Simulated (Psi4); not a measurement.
# wB97X-V/6-311+G(d,p) run of SF4 (sulfur tetrafluoride)

What is the vertical ionisation energy of SF4 (sulfur tetrafluoride) at wB97X-V/6-311+G**? 

Program for the calculation: Psi4 1.11.

3 further runs of the same task are left out: 2 that didn't finish, 1 set aside as unsound or not needed.

**The experiment to reproduce.**

From NIST CCCBDB, for the gas: dipole moment 0.63 D.

The results are compared with them further down.

## Step 1: The system as given

SF4: 5 atoms, total charge 0, spin state singlet. SMILES: `FS(F)(F)F`. Geometry: relaxed at PBE0-D4/def2-TZVP.

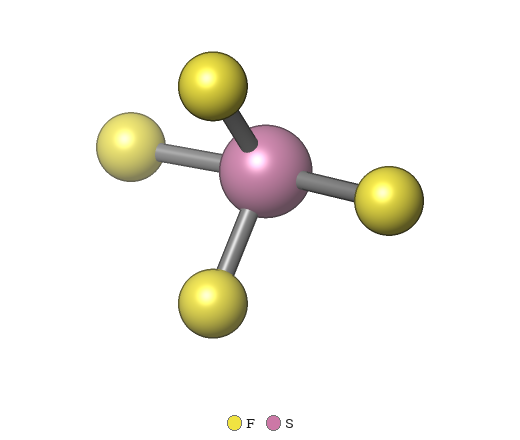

Viewed from a chosen angle; fluorine yellow, sulfur pink.

## Step 2: A single-point energy at wB97X-V/6-311+G(d,p)

job.in

```
memory 1600 mb

molecule {
  F     -0.561200    -0.228000     1.172800
  S      0.064000    -0.357400    -0.243000
  F      1.536700    -0.462000     0.491400
  F     -1.440100    -0.077300    -0.858200
  F      0.400600     1.124600    -0.563100
  units angstrom
  symmetry c1
  no_reorient
  no_com
}

set {
  basis 6-311+G**
  puream true
  e_convergence 1e-09
  d_convergence 1e-08
  scf_type pk
  dft_radial_points 99
  dft_spherical_points 590
}

e_tot = energy("wb97x-v")
```

Run with:

```sh
$ psi4 job.in job.out -n 1
```

job.out:

```text
[...]
  Running in c1 symmetry.
[...]
  Nuclear repulsion =  298.719038940446751
[...]
  Multiplicity = 1
[...]
  Nalpha       = 26
  Nbeta        = 26
[...]
    Number of basis functions: 118
[...]
   @RKS iter   1:  -797.20803575974446    1.86493e-01   6.50815e-03 ADIIS/DIIS
[...]
   @RKS iter  12:  -797.39970996301645   -7.95808e-13   7.02003e-09 DIIS
[...]
    Orbital Energies [Eh]
    ---------------------
    Doubly Occupied:
       1A    -89.176784     2A    -24.858193     3A    -24.858187
       4A    -24.781278     5A    -24.781255     6A     -8.334580
       7A     -6.291168     8A     -6.290060     9A     -6.281771
      10A     -1.512244    11A     -1.437675    12A     -1.363502
      13A     -1.345115    14A     -0.942174    15A     -0.769329
      16A     -0.752755    17A     -0.739169    18A     -0.666324
      19A     -0.638497    20A     -0.626851    21A     -0.619975
      22A     -0.569354    23A     -0.561859    24A     -0.548468
      25A     -0.540551    26A     -0.464056
[...]
  @RKS Final Energy:  -797.39970996301645
   => Energetics <=
    Nuclear Repulsion Energy =            298.7190389404467510
    One-Electron Energy =               -1699.0406997137624785
    Two-Electron Energy =                 652.4479824244690462
    DFT Exchange-Correlation Energy =     -49.7399658802701126
    Empirical Dispersion Energy =           0.0000000000000000
    VV10 Nonlocal Energy =                  0.2139342661002819
    Total Energy =                       -797.3997099630164485
[...]
 Multipole Moments:
 ------------------------------------------------------------------------------------
     Multipole            Electronic (a.u.)      Nuclear  (a.u.)        Total (a.u.)
 ------------------------------------------------------------------------------------
 L = 1.  Multiply by 2.5417464519 to convert [e a0] to [Debye]
 Dipole X            :         -0.7936164            0.8465973            0.0529809
 Dipole Y            :          4.4341650           -4.7294176           -0.2952525
 Dipole Z            :          3.0154861           -3.2161249           -0.2006388
 Magnitude           :                                                    0.3608836
[...]
```

Run time: 3 min. Hardware: 1 thread of AMD EPYC, shared host; peak memory 0.87 GiB.

## Step 3: The doublet cation at the same level

run.py

```python
import numpy as np
from ase.calculators.psi4 import Psi4
from ase import Atoms

a = Atoms(['F', 'S', 'F', 'F', 'F'], positions=[
    [-0.561200, -0.228000, 1.172800],
    [0.064000, -0.357400, -0.243000],
    [1.536700, -0.462000, 0.491400],
    [-1.440100, -0.077300, -0.858200],
    [0.400600, 1.124600, -0.563100],
])
calc = Psi4(atoms=a, method='wb97x-v', basis='6-311+G**', memory='1600MB', num_threads=1, charge=1, multiplicity=2, label='calc', reference='uks')
calc.psi4.set_options({'puream': True, 'e_convergence': 1e-09, 'd_convergence': 1e-08, 'scf_type': 'pk', 'dft_radial_points': 99, 'dft_spherical_points': 590, 'maxiter': 100})
a.calc = calc

print(f'energy: {a.get_potential_energy():.6f} eV')
```

Run with:

```sh
$ python run.py
```

calc.dat:

```text
[...]
  Running in c1 symmetry.
[...]
  Nuclear repulsion =  298.719038940446751
[...]
  Multiplicity = 2
[...]
  Nalpha       = 26
  Nbeta        = 25
[...]
    Number of basis functions: 118
[...]
   @UKS iter   1:  -796.64793830851420    7.46590e-01   6.86493e-03 DIIS/ADIIS
[...]
   @UKS iter  17:  -796.92153247000738   -3.63798e-12   5.45925e-09 DIIS
[...]
   @S^2 Observed:                7.629250037E-01
[...]
    Orbital Energies [Eh]
    ---------------------
    Alpha Occupied:
       1A    -89.516264     2A    -25.129453     3A    -25.129445
       4A    -25.124394     5A    -25.124385     6A     -8.669366
       7A     -6.625605     8A     -6.623666     9A     -6.623386
      10A     -1.793965    11A     -1.702749    12A     -1.688962
      13A     -1.656975    14A     -1.241767    15A     -1.058735
      16A     -1.037585    17A     -1.030284    18A     -0.940198
      19A     -0.929707    20A     -0.917736    21A     -0.878838
      22A     -0.872981    23A     -0.862907    24A     -0.839817
      25A     -0.833312    26A     -0.808984
    Alpha Virtual:
[...]
  @UKS Final Energy:  -796.92153247000738
   => Energetics <=
    Nuclear Repulsion Energy =            298.7190389404467510
    One-Electron Energy =               -1683.5074886290158247
    Two-Electron Energy =                 637.1378049556199130
    DFT Exchange-Correlation Energy =     -49.4821072268923317
    Empirical Dispersion Energy =           0.0000000000000000
    VV10 Nonlocal Energy =                  0.2112194898340544
    Total Energy =                       -796.9215324700073779
[...]
 Multipole Moments:
 ------------------------------------------------------------------------------------
     Multipole            Electronic (a.u.)      Nuclear  (a.u.)        Total (a.u.)
 ------------------------------------------------------------------------------------
 L = 1.  Multiply by 2.5417464519 to convert [e a0] to [Debye]
 Dipole X            :          0.0407926            0.0908802            0.1316728
 Dipole Y            :         -0.2277330           -0.5074810           -0.7352140
 Dipole Z            :         -0.1548040           -0.3450325           -0.4998365
 Magnitude           :                                                    0.8987290
[...]
```

The script printed:

```text
energy: -21685.339451 eV
```

Run time: 4.1 min. Hardware: 1 thread of AMD EPYC, shared host; peak memory 0.88 GiB.

## Step 4: What came out

At wB97X-V/6-311+G**:

| quantity | value |
| --- | --- |
| singlet SF4: total energy | -797.39971 Eh |
| singlet SF4: dipole moment | 0.92 D |
| singlet SF4: HOMO energy | -12.63 eV |
| singlet SF4: LUMO energy | -0.10 eV |
| singlet SF4: HOMO–LUMO gap | 12.52 eV |
| doublet cation: total energy | -796.92153 Eh |
| doublet cation: HOMO energy (highest over α and β) | -22.01 eV |
| doublet cation: LUMO energy (lowest over α and β) | -13.40 eV |
| doublet cation: ⟨S²⟩ | 0.763 |
| vertical ionisation energy (to the doublet cation) | 13.012 eV |

**Reading.** Removing an electron at fixed nuclei costs 13.01 eV (1255 kJ/mol). The negative HOMO energy of the first species, 12.63 eV, lies 0.38 eV below that difference. At wB97X-V/6-311+G**: Experiment gives 0.63 D for the dipole moment (NIST CCCBDB), so the computed value is 0.29 D (46 %) too high.
